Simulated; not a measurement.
# Ga: simulated valence spectra at two photon energies

Gallium (Ga) (space group Cmce, No. 64), a = 4.523 Å, b = 7.661 Å and c = 4.524 Å. Computed with PBE (a plane-wave cutoff of 420 eV and 10 × 10 × 8 k-points); the density of states was taken on 16 × 16 × 14 k-points. Each shell's density of states is weighted with its atomic cross section and its angular factor (unpolarised light, analyser at 90°) and broadened (Gaussian of 0.6 eV, Lorentzian of 0.1 eV growing by 0.03 eV per eV of depth).

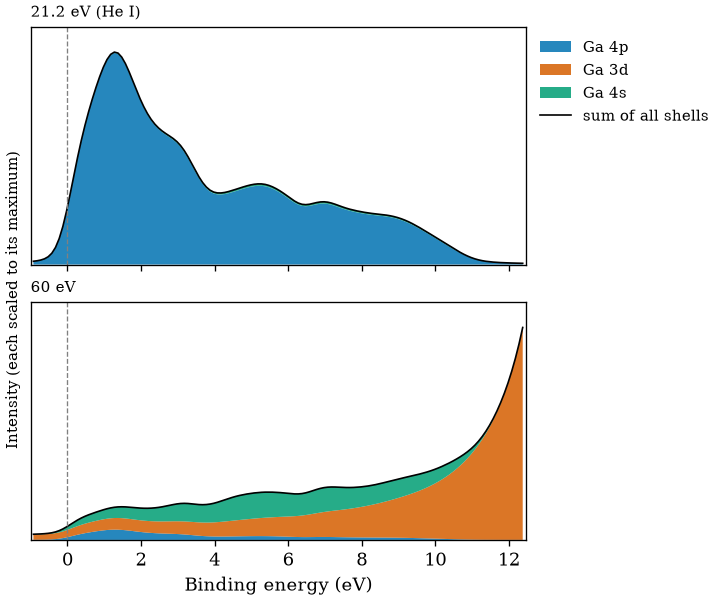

At 21.2 eV the plotted intensity is Ga 4p alone. At 60 eV the plotted intensity is mainly Ga 3d (67 %) with Ga 4s (27 %). The share of Ga 3d grows the most on going to the higher photon energy. Another strong line lies outside the plot: Ga 3d at 14.9 eV (with 60 eV photons). Measured levels of such inner shells lie deeper. With the lifetime broadening chosen here, its tail reaches into the plot and counts in the shares.

Measured spectra hold satellites and a background too, and their peaks are shifted by self-energy effects.

The run (SCF, bands and DOS, PBE, Ga, 4 atoms, k-mesh 10×10×8, cutoff 420 eV, dense mesh 16×16×14) took 40 s on 2 threads of Arm Neoverse V2, shared host.
